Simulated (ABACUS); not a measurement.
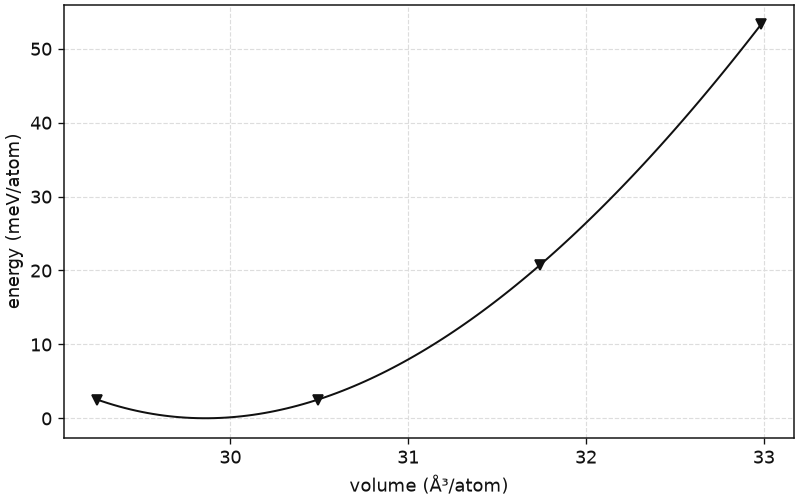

The figure shows the energy against volume.

Calculation (ABACUS 3.10.1): DFT in plane waves or numerical atomic orbitals with pseudopotentials, no spin polarisation; energies at scaled volumes of the given cell, shape and fractions fixed, counted from the fit's minimum, third-order Birch-Murnaghan fit. Level: LDA-PW92.

For which of these solids was it computed?
A. Mo, Im-3m (No. 229)
B. GaP, F-43m (No. 216)
C. Bi, Im-3m (No. 229)

C, Bi: energy from 2.53 meV/atom to 53.29 meV/atom, V0 29.86 Å³/atom, B0 62.7 GPa. The others give: GaP, energy from 1.13 meV/atom to 43.99 meV/atom, V0 19.55 Å³/atom, B0 90.4 GPa; Mo, energy from 1 meV/atom to 159 meV/atom, V0 15.05 Å³/atom, B0 291 GPa.

For Bi, limits of the calculation: spin-orbit coupling left out, heavy elements.

Cost: 14 of the runs behind this (LDA-PW92 equation of state) took 2 to 16 s of wall time each (median 4.1 s), on 4 MPI ranks of Intel Xeon 6975P-C (Granite Rapids) or Intel Xeon Platinum 8488C (Sapphire Rapids). The hosts were shared with other jobs.
